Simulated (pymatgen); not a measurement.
# X-ray and neutron powder patterns of Li₃Pb

Li₃Pb (space group Fm3̄m, No. 225), with a = 6.687 Å. Both patterns were computed from this one structure by kinematic theory, for Co Kα radiation (1.7903 Å) and neutrons of 1.622 Å (nuclear scattering alone). The axis d doesn’t depend on the wavelength, so lines of the same planes stand at the same place.

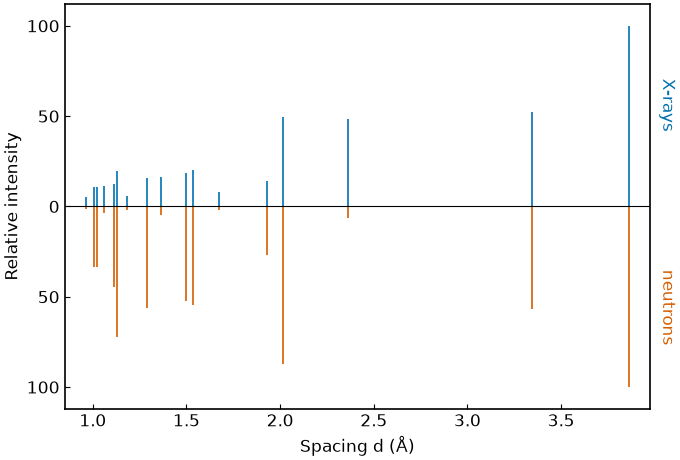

(111), at d = 3.861 Å, is the strongest line with both in the range shown. (531) goes from 20 % with X-rays to 72 % with neutrons. (220) goes from 48 % with X-rays to 6 % with neutrons. X-rays scatter from electrons, so Pb with 82 of them outweighs Li with 3, and the atoms' scattering falls off towards small d. Neutrons scatter from nuclei, without such a fall-off, and with scattering lengths that have nothing to do with the number of electrons: 9.4 fm for Pb and −1.9 fm for Li. The negative sign of Li means a phase opposite to that of the other nuclei. The X-ray pattern was computed with B factors of 0.5 to 1.5 Å², the neutron pattern with the atoms at rest. Both patterns are scaled to their strongest line in the range shown; lines under about 2 % are missing.

Run times and hardware (pymatgen, Li3Pb), all on 1 thread of Arm Neoverse V2, shared host:

| run | wall time |
| --- | --- |
| X-ray powder pattern | 1.6 s |
| neutron powder pattern | 1.4 s |
